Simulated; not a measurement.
# Na (P6_3/mmc, 2 atoms in the cell): heat capacity C_V against temperature, fitted and tested on a withheld row

This is not the structure that Na takes at ambient pressure and room temperature (bcc); it is a model or a phase of other conditions.

System: Na (P6_3/mmc, 2 atoms in the cell), 2 Na in the cell. Cell as run: a = 3.726, b = 3.726, c = 6.054 Å, angles 90.0, 90.0, 120.0°, 2 atoms. From the study “Na (P6_3/mmc, 2 atoms in the cell): from the cell to its phonons”.

Method: DFT PBEsol, scalar-relativistic, plane waves, PAW; PAW set soft_1. Settings shared by all rows: cutoff 420 eV, 15×15×8 k-mesh, 3×3×2 q-mesh, Methfessel-Paxton occupations, smearing width 0.2 eV, PAW set soft 1. These are harmonic frequencies at zero temperature: anharmonic shifts, linewidths and thermal expansion are left out.

Harmonic thermodynamic functions per atom, from the density of states. Interpolated from a 3×3×2 q mesh.

Computed values, one withheld:

```tsv
temperature (K)	heat capacity C_V (J/mol-atom/K)
0	0.00
50	14.97
100	21.65
200	?
300	24.54
400	24.71
500	24.79
600	24.84
700	24.87
800	24.88
900	24.90
1000	24.90
```

Q: What heat capacity C_V should the row at temperature = 200 K hold? Fit a suitable law to the other rows.

**Law.** At high temperature the harmonic heat capacity approaches 3R as C_V = 3R (1 − Θ²/20T² + b/T⁴), a parabola in 1/T², with Θ the second-moment Debye temperature. Only rows above 0.85 × 3R are used. In symbols, C_V = c0 + c1 w + c2 w², w = 10⁴/T², with heat capacity C_V in J/mol-atom/K.

**Fit.** Least squares on 9 rows gives c0 = 24.94, c1 = -3.6595 and c2 = 0.36951.

```tsv
temperature (K)	w	computed	fit	computed − fit
100	1	21.65	21.650	0.000
300	0.11111	24.54	24.538	0.002
400	0.0625	24.71	24.713	-0.003
500	0.04	24.79	24.794	-0.004
600	0.027778	24.84	24.839	0.001
700	0.020408	24.87	24.865	0.005
800	0.015625	24.88	24.883	-0.003
900	0.012346	24.90	24.895	0.005
1000	0.01	24.90	24.903	-0.003
```

The intercept, 24.94, stands against 3R = 24.94 J/(mol K). From the linear term, Θ = √(−20 × 10⁴ c1 / c0) = 171 K.

**Prediction.** At temperature = 200 K, w = 0.25, so the law predicts 24.048 J/mol-atom/K. The computed value is 24.05 J/mol-atom/K, within one unit of its last digit of the prediction. The row lies between fitted rows, so this is an interpolation. The miss is of the size of the rounding of the printed values.

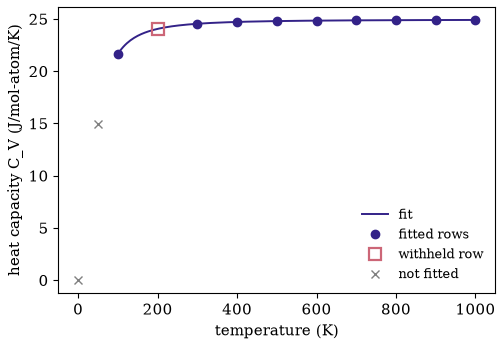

The rows, the fitted law and the withheld row.

Measured cost: 2.4 min on 4 threads of Arm Neoverse V1, shared host (DFPT phonons, PBEsol, Na, 2 atoms, k-mesh 15×15×8, cutoff 420 eV, q-mesh 3×3×2).

[Logs are printed without paths, hosts, clocks, repeated set-up lines and the standing remarks that a program may print on its own settings, such as how far it seeks lower states.]

[Hosts, paths, dates, database ids (printed as entryN), source tags and the programs' standing remarks are cut or masked in the printed files.]
